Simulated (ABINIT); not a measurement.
Related calculations, starting from SnO2 (Pnnm).

The structure is orthorhombic, space group Pnnm (No. 58). Conventional cell: a = 4.788 Å, b = 4.867 Å, c = 3.241 Å, α = 90.00°, β = 90.00°, γ = 90.00°. Nearest to Sn lie 6 O at 2.09 to 2.10 Å. Nearest to O lie 3 Sn at 2.09 to 2.10 Å. Farther neighbours and most contacts between anions are not listed.

```
Sn O
1.0
     4.78800    0.00000    0.00000
     0.00000    4.86658    0.00000
     0.00000    0.00000    3.24090
Sn O
2 4
Direct
  0.50000 0.50000 0.50000
  0.00000 0.00000 0.00000
  0.29185 0.32104 0.00000
  0.79185 0.17896 0.50000
  0.20814 0.82104 0.50000
  0.70815 0.67896 0.00000
```

The cell and positions are those that the Materials Project relaxed with its own functionals (PBE, PBE+U or r2SCAN), kept fixed. This is not the form that SnO2 usually takes at ambient conditions.

G0W0 on LDA (2×2×4 mesh, Godby-Needs plasmon pole), bands and screening cutoff raised together. Program: ABINIT 10.8.3.

```
                             run  1000 / bands  G0W0 gap (eV)
340 bands, screening to 201.4 eV         2.941          2.071
  244 bands, screening to 157 eV         4.098          2.035
176 bands, screening to 120.8 eV         5.682          2.003
 126 bands, screening to 90.6 eV         7.937          1.996
  72 bands, screening to 50.3 eV         13.89          2.138
```

Q: Fit the values against 1000 / bands by a straight line and predict the withheld run, 94 bands, screening to 68.6 eV (1000 / bands = 10.64). How good is the prediction?

Least squares: the means are x = 6.909 and y = 2.049 eV; Σ(x − x̄)(y − ȳ) = 0.5753 and Σ(x − x̄)² = 74.92, so the slope is 0.007678.

G0W0: 1.996 +0.00768 x eV, with an r.m.s. residual of 0.043 eV. It predicts 2.077 eV; the run gave 2.009 eV, a miss of −0.068 eV, 48 % of the range of the series. The form is too simple for this series: the cheapest rung is not yet where the law holds.

With all rows in place the slope between neighbours lies between -0.03111 and +0.03969, so the series is no line and its intercept is not to be trusted.

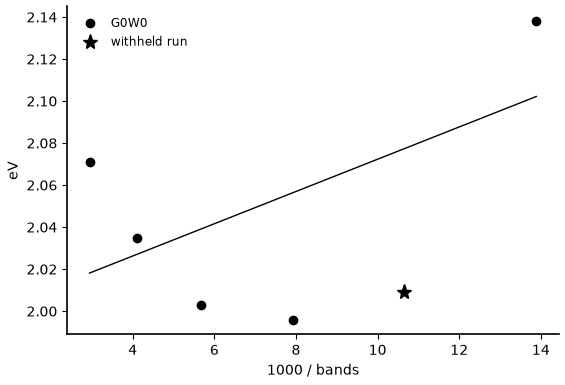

The fit and the withheld run.

Limits: not at the basis limit; no spin-orbit coupling; coarse k mesh.

Wall times in the study that this comes from, which may hold more runs than are used here (ABINIT, LDA, SnO2, 6 atoms, cutoff 42 Ha), all on 8 MPI ranks of Arm Neoverse V2, shared host:

| run | k-mesh | bands | screening cutoff | frequencies | wall time |
| --- | --- | --- | --- | --- | --- |
| SCF | 4×4×6 | – | – | – | 51 s |
| states at fixed density | 2×2×4 | 374 | – | – | 4.1 min |
| screening | 2×2×4 | 72 | 1.9 Ha | plasmon pole | 18 s |
| G0W0 self-energy | 2×2×4 | 72 | 1.9 Ha | plasmon pole | 5.6 s |
| screening | 2×2×4 | 94 | 2.5 Ha | plasmon pole | 30 s |
| G0W0 self-energy | 2×2×4 | 94 | 2.5 Ha | plasmon pole | 7.2 s |
| screening | 2×2×4 | 126 | 3.3 Ha | plasmon pole | 46 s |
| G0W0 self-energy | 2×2×4 | 126 | 3.3 Ha | plasmon pole | 12 s |
| screening | 2×2×4 | 176 | 4.4 Ha | plasmon pole | 71 s |
| G0W0 self-energy | 2×2×4 | 176 | 4.4 Ha | plasmon pole | 21 s |
| screening | 2×2×4 | 244 | 5.8 Ha | plasmon pole | 3.9 min |
| G0W0 self-energy | 2×2×4 | 244 | 5.8 Ha | plasmon pole | 60 s |
| screening | 2×2×4 | 340 | 7.4 Ha | plasmon pole | 6.7 min |
| G0W0 self-energy | 2×2×4 | 340 | 7.4 Ha | plasmon pole | 2.8 min |

Each time is that of one step. Some steps read the files of earlier runs, which need not all be listed here.

[Paths, hosts, dates, memory and timing lines, banners, echoed tables and standing remarks are left out of the program output.]

[Logs are printed without paths, hosts, clocks, repeated set-up lines and the standing remarks that a program may print on its own settings, such as how far it seeks lower states.]

[Runs of the session that timed out or met a known fault of the program may be left out.]

[Hosts, paths, dates, database ids (printed as entryN), source tags and the programs' standing remarks are cut or masked in the printed files.]

[G0W0 gaps are taken among the corrected bands and points alone; a level outside them can change the order at an edge.]

[Where the unnamed code stands beside ABINIT at settings called matched, ABINIT's density can come from a denser mesh and the files from another edition; pairs whose starting gaps differed by over 0.03 eV were left out, so agreement reads better than it is.]
